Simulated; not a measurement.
# Li2Pd: single-point calculation

System: Li2Pd (P6/mmm, 3 atoms in the cell).
Method: DFT PBEsol, scalar-relativistic, plane waves, PAW, no spin polarisation.

The structure derives from an entry of the Crystallography Open Database. Figures and captions count atoms from 1; the log counts them from 0 in places.

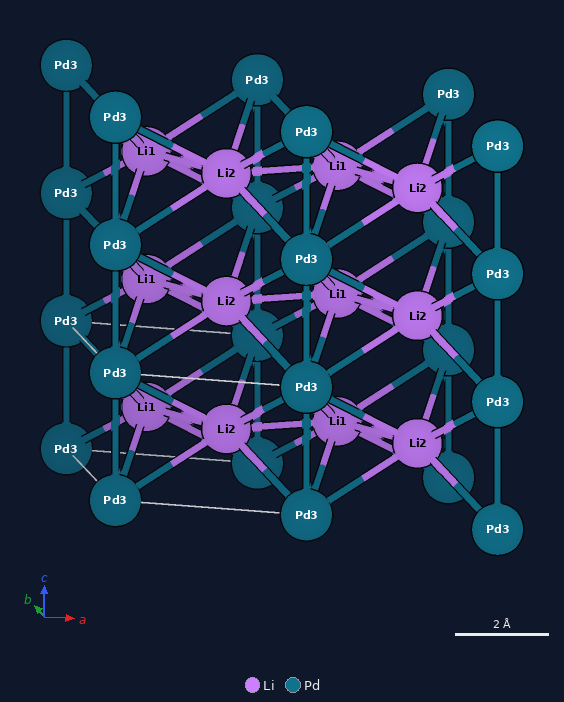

The structure (ball-and-stick view of the cell of the calculation, repeated 2 × 1 × 3, seen slightly off an axis; atoms are numbered from 1 in the order of the input).

### Results in brief

| quantity | value |
| --- | --- |
| outcome | converged |
| space group (tolerance 0.01 Å) | P6/mmm (191) |
| electrons treated | 24 |
| free energy | −7313.5197 eV |
| Fermi energy | 7.390 eV |
| gap on the k-point mesh | none (metallic) |
| pressure | −5.48 GPa |
| largest force (length of the vector) | under 0.001 eV/Å |
| hardware | 1 thread of Arm Neoverse N1, 98 GiB of memory available, shared host |
| wall time | 19 s |
| peak memory | 0.4 GiB |

### Input
```yaml
crystal:
  lattice:
    - [4.285545705, 0.0, 0.0]
    - [-2.1427728525, 3.7113914496, 0.0]
    - [0.0, 0.0, 2.8648873038]
  atoms:
    - { symbol: Li, position: [0.3333333333, 0.6666666667, 0.5] }
    - { symbol: Li, position: [0.6666666667, 0.3333333333, 0.5] }
    - { symbol: Pd, position: [0.0, 0.0, 0.0] }
basis:
  ecutwfc: 520.0
kpoints:
  mp_grid: { grid: [12, 12, 16] }
hamiltonian:
  xc: pbesol
  pseudopotentials: { kind: paw }
scf:
  occupations: { method: gaussian, width: 0.15 }
output:
  forces: true
  stress: true
  eigenvalues: true
  write_density: true
  write_potential: true
  elf: true
  volumetric_format: npy
```

Run as:
```bash
dft run input.yaml --threads 1 --pin off --max-ram 2048MiB --backend cpu --events-out ev --progress --plain --runs-dir out
```

### Log
```
Engine: dft, aarch64-unknown-linux-gnu
Pseudopotentials: kind: paw
Pseudopotential: Li, paw, valence charge 3, recommended cutoff 420 eV (normal), Li.paw
Pseudopotential: Pd, paw, valence charge 18, recommended cutoff 420 eV (normal), Pd.paw
Functional definition: PBEsol
  exchange = pbesol_x
  correlation = pbesol_c
Crystal: 3 atoms, lattice volume = 45.567 Å³
Basis set: ecut = 520 eV, 1217 PW (Γ), exchange–correlation on 64×64×48 points (8 copies of the dense FFT grid, shifted against one another)
Bands: 16, of which v1, the nominal top of the filled ones, is band 12 counted from 1 (11 counted from 0)
Symmetry: 24 space group operations
Space group: P6/mmm (ITA 191), of the structure as read, at distance tolerance 3.6e-5 Å
k-points: 171 of 2304
Non-local potential: Li, projectors of the file, l = 0: 3, l = 1: 2, l = 2: 1
Non-local potential: Pd, projectors of the file, l = 0: 2, l = 1: 2, l = 2: 2, l = 3: 1
PAW form: soft (Blöchl's): semilocal exchange-correlation on the pseudo side does not see the compensation charge
PAW frozen core: Pd, regenerated for the run's functional, and the local potential with it (the file was generated under x = pbe(κ = 0.804, μ = 0.2195149727645171), c = pbe(β = 0.06672455060314922))
PAW one-centre angular grid: Li, 110 points (default); XC on 64 Gauss nodes
PAW one-centre angular grid: Pd, 590 points (default); XC on 64 Gauss nodes
Initial density: superposition of atomic densities (neutral atoms: chi_scale 0, normalization atom), corrected by the library's trained network
Initial wavefunctions: pseudopotential atomic-orbital guess
Functional: x = pbesol(κ = 0.804, μ = 0.12345679012345678), c = pbesol(β = 0.046)
SCF iter   1: F=—  HF=-7313.525015 eV  |F-HF|=—  |Δ(HF+E_count)|=         —  Δρ=7.38e-3  dr2=2.66e-2  ethr=1.77e-3  ⟨swp⟩=4.3  Hψ=12305  notcnv=0
preconditioner: auto → none  [metal: Δε(μ)=0.036 eV  Ē_g=6.850 eV  σ=0.150 eV  W_gap=0.13  n_scr=8 (ndim 8)  ℏωp=19.1 eV  f_vac=0.000  D(μ)=0.72/eV (n_scr^D=6)  sad-step TF]
SCF iter   2: F=—  HF=-7313.520995 eV  |F-HF|=—  |Δ(HF+E_count)|=   4.02e-3  Δρ=3.48e-3  dr2=7.17e-3  ethr=1.11e-4  ⟨swp⟩=1.0  Hψ=4106  notcnv=0
SCF iter   3: F=—  HF=-7313.519671 eV  |F-HF|=—  |Δ(HF+E_count)|=   1.32e-3  Δρ=3.97e-4  dr2=1.15e-4  ethr=2.99e-5  ⟨swp⟩=2.2  Hψ=3629  notcnv=0
SCF iter   4: F=—  HF=-7313.519651 eV  |F-HF|=—  |Δ(HF+E_count)|=   2.03e-5  Δρ=7.48e-5  dr2=1.66e-6  ethr=4.78e-7  ⟨swp⟩=2.4  Hψ=3873  notcnv=0
SCF iter   5: F=—  HF=-7313.519659 eV  |F-HF|=—  |Δ(HF+E_count)|=   8.28e-6  Δρ=1.01e-5  dr2=1.97e-8  ethr=6.93e-9  ⟨swp⟩=2.0  Hψ=4347  notcnv=0
SCF iter   6: F=-7313.519659 eV  HF=-7313.519659 eV  |F-HF|=7.00e-11  |Δ(HF+E_count)|=   1.03e-8  Δρ=1.20e-6  dr2=3.74e-10  ethr=8.19e-11  ⟨swp⟩=4.7  Hψ=13652  notcnv=0
SCF 1 converged in 6 iterations: F = -7313.519659 eV  dr2 = 3.74e-10
  greatest PAW one-centre occupation: 1.000 electrons in one spin orbital (limit 2), on the Li atom at site 1 (counted from 0), in its partial waves of l = 0
```

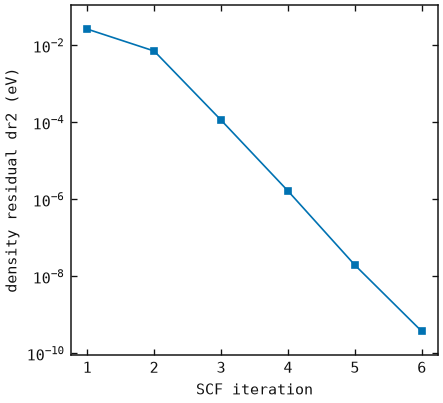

Convergence of the self-consistent field: density residual dr2 against the SCF iteration. The residual falls at every step.

```
SCF converged after 6 iterations
Free energy (F): -7313.519659 eV
Harris-Foulkes:  -7313.519659 eV  (|F-HF|=7.00e-11)
Internal energy: -7313.511562 eV  (E = F + TS)
E sigma→0 (E₀):  -7313.515611 eV
Entropy (-TS):   -0.008097 eV (-2.699 meV/atom)
Fermi energy:    7.389999 eV
--- Per-component energies (eV) ---
  E_band       = -493.758153
  E_kinetic    = 558.708625
  E_local      = -3136.216792  (includes V_loc(G=0)·N_el)
  E_nonlocal   = 152.838729
  E_hartree    = 1261.574881
  E_xc         = -188.054120
  E_vxc        = -237.521591  (∫ρ·V_xc dr)
  E_paw        = -3724.874902  (= ΣΔE_a)
  E_vpaw       = -354.717541  (= ΣTr[D̂ρ^β])
  E_aug_tail   = -0.000137  (compensation charges beyond the density's cutoff)
  E_ewald      = -2237.790370
  E_core_change = 0.302524  (= ΣΔE_core)
  E_smearing   = -0.008097  (= −TS)
  E_closure    = 0.000000  (closes the sum)
  Σ components = -7313.519659   (vs F -7313.519659, Δ=0.00e0)
--- Forces (eV/Å), atoms counted from 1 ---
  atom   1  Li    -0.00000000     0.00000000     0.00000000
  atom   2  Li     0.00000000    -0.00000000     0.00000000
  atom   3  Pd     0.00000000    -0.00000000     0.00000000
  max |Σ_I F_I| component: 3.16e-30 eV/Å
--- Stress (GPa, compression-positive) ---
       -3.366758      -0.000000       0.000000
       -0.000000      -3.366758       0.000000
        0.000000       0.000000      -9.715643
  P = ⅓ Tr σ = -5.4831 GPa (-54.831 kbar)
--- Band table (eV; the first three rows and the last of 171) ---
  k-point 0: bands = ["-76.2674", "-42.0119", "-42.0119", "-41.9696", "-37.8913", "-37.8046", "2.5336", "4.2276", "4.7946", "4.7946", "6.2774", "6.2774", "11.6688", "11.6688", "12.8395", "12.8395"]
  k-point 1: bands = ["-76.2670", "-42.0114", "-42.0114", "-41.9750", "-37.8907", "-37.8041", "2.6076", "4.2799", "4.8177", "4.8177", "6.1893", "6.1893", "11.8231", "11.8231", "12.8620", "12.8620"]
  k-point 2: bands = ["-76.2659", "-42.0100", "-42.0100", "-41.9905", "-37.8890", "-37.8029", "2.8188", "4.4408", "4.8842", "4.8842", "5.9576", "5.9576", "12.2554", "12.2554", "12.9290", "12.9290"]
  k-point 170: bands = ["-76.2569", "-42.1104", "-41.9996", "-41.9996", "-37.8344", "-37.8344", "4.3317", "4.3317", "5.4034", "5.4034", "6.3203", "8.6421", "9.5457", "9.5457", "11.9019", "13.5551"]
```

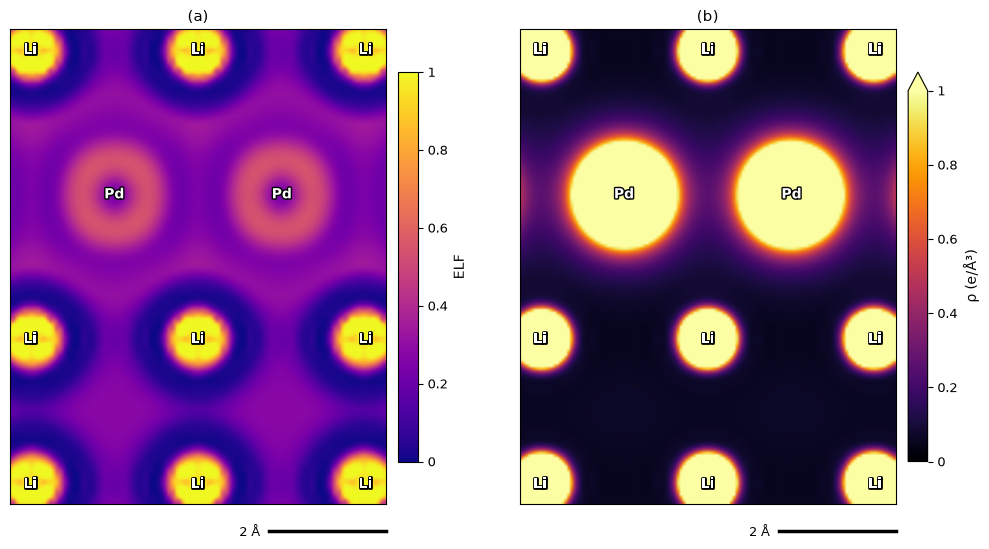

(a) ELF; (b) valence charge density (pseudo) on the (110) plane of the conventional cell. Atoms in the plane: Li and Pd. Li–Li (2.47 Å): the density is about 0.06 e/Å³ at the midpoint; the ELF is about 0.15 at the midpoint (no shared electron pair). Li–Pd (2.86 Å): the density is about 0.16 e/Å³ at the midpoint; the ELF is about 0.30 at the midpoint (no localised pair between them). Pd–Pd (2.86 Å): the density is about 0.26 e/Å³ at the midpoint; the ELF is about 0.25 at the midpoint; no shared electron pair. Away from the nuclei the density in this plane falls to 0.05 e/Å³ at its lowest. The strong features right at Li and Pd lie inside the PAW spheres (semicore, d or f shells) and say nothing about bonding. Core electrons are frozen (PAW), so the fields are smoothed inside the atomic spheres.

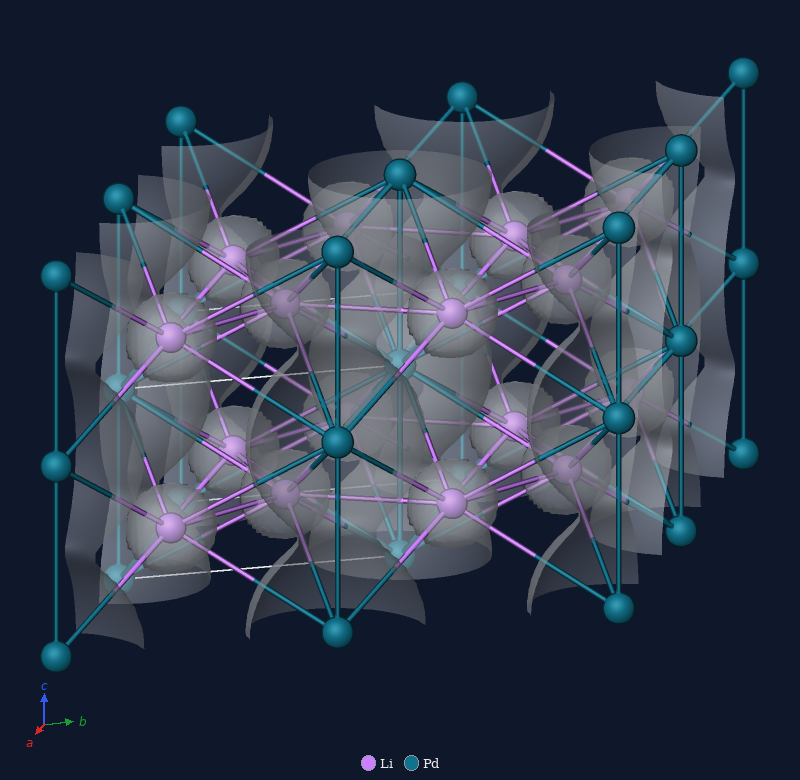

Isosurface of the valence electron density at 0.2 e/Å³ (grey), seen slightly off an axis. Sticks mark near contacts. The outline is the cell set on symmetry axes. At this value the density is joined into chains; it holds about 85 % of the electrons treated as valence (semicore included). It is pinched off along the Li–Li (2.47 Å) and Li–Pd (2.86 Å) contacts. On the grid the lowest density along these lines, outside the cores, is 0.06 e/Å³ (Li–Li, 2.47 Å), 0.08 e/Å³ (Li–Pd, 2.86 Å) and 0.26 e/Å³ (Pd–Pd, 2.86 Å).
